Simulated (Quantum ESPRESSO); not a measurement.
# The Al K edge of Al₂Ru

Al₂Ru (space group I4/mmm, No. 139); a = 3.121 Å and c = 8.444 Å. The nearest neighbours of the Al atom in question are five Ru at 2.58 to 2.88 Å and nine Al at 2.69 to 3.12 Å. The Al K edge was computed with LDA in Quantum ESPRESSO's XSpectra, from dipole transitions into the empty bands. One of the 15 atoms of the repeated cell carries a core hole, and the excited electron sits in the lowest empty state. Each line is drawn as a Lorentzian of 0.4 eV half width that widens to 1.75 eV at 25 eV.

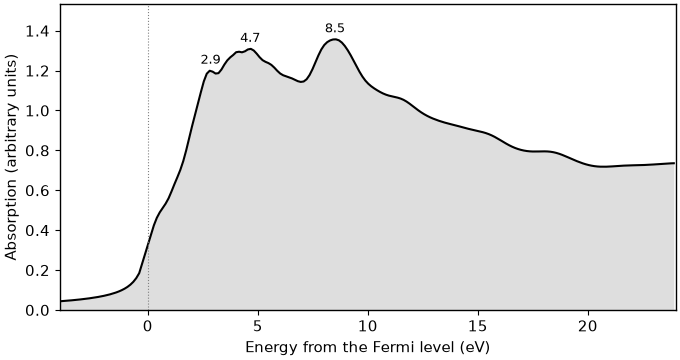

The dipole rule lets the 1s electron go into empty p states of the Al atom alone. The strongest maximum lies 8.5 eV above the Fermi level, with others at 2.9 eV and 4.7 eV. The holes repeat every 6.5 Å, close enough that they may still act on each other. Whether Al₂Ru takes this structure at room conditions isn't tested here.

Measured cost of the runs behind these results (LDA, Al2Ru, cutoff 52 Ry), all on 4 MPI ranks of Arm Neoverse V2, shared host:

| program | run | atoms | k-mesh | core hole | wall time |
| --- | --- | --- | --- | --- | --- |
| Quantum ESPRESSO's pw.x | SCF | 3 | 12×12×12 | – | 33 s |
| Quantum ESPRESSO's pw.x | SCF | 15 | 5×5×5 | XCH | 94 s |
| Quantum ESPRESSO's xspectra.x | absorption spectrum | 15 | 6×6×6 | XCH | 10 min |

Each time is that of one step. Some steps read the files of earlier runs, which need not all be listed here.

[This study's Quantum ESPRESSO runs used version 7.5.]
